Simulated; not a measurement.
# How much light does one layer of WTe₂ absorb?

A sheet of WTe₂, a = 3.558 Å in the plane. Its cell was built from a single layer of MoTe₂, with all Mo replaced by W. The run used PBE, from independent transitions between the bands, on a mesh of 27 × 27 × 1 k-points, with Gaussian lines of 0.17 eV full width. The curve is for a free sheet in a vacuum, with light falling on it at a right angle.

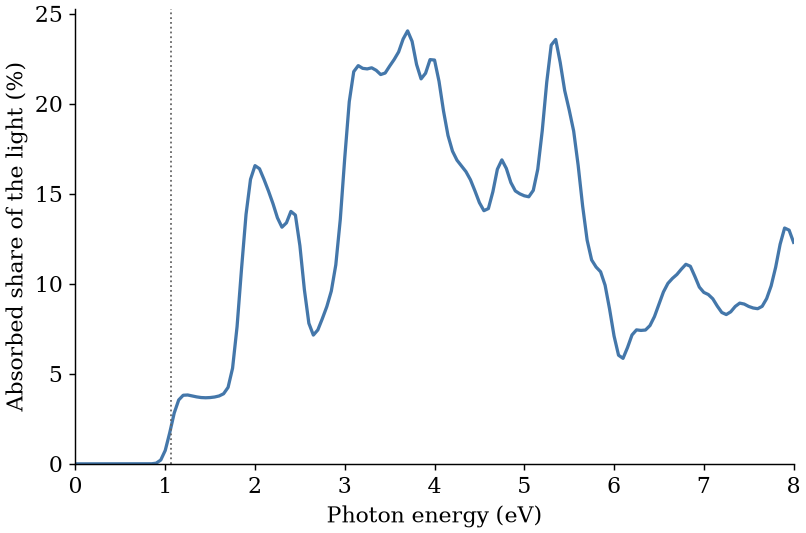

The dotted line marks the smallest vertical gap on the mesh, 1.06 eV. In the range drawn absorption is strongest at 3.7 eV, where the sheet takes up 24.0 % of the light. The first maximum lies at 2.0 eV with 16.6 %.

The attraction between electron and hole, which binds excitons especially strongly in sheets, is left out. Local fields are left out too. Two errors of the gap work against each other: PBE as a rule makes it too small, and leaving out spin–orbit coupling, which is sizeable for W and Te, as a rule makes it too large. Whether the sheet is stable in this form isn't tested.

Values given without a source come from calculations.

Run time: 52 s on 4 threads of Arm Neoverse V2, shared host (SCF and optical response, PBE, Te2W, 3 atoms, k-mesh 15×15×1, cutoff 420 eV, dense mesh 27×27×1).
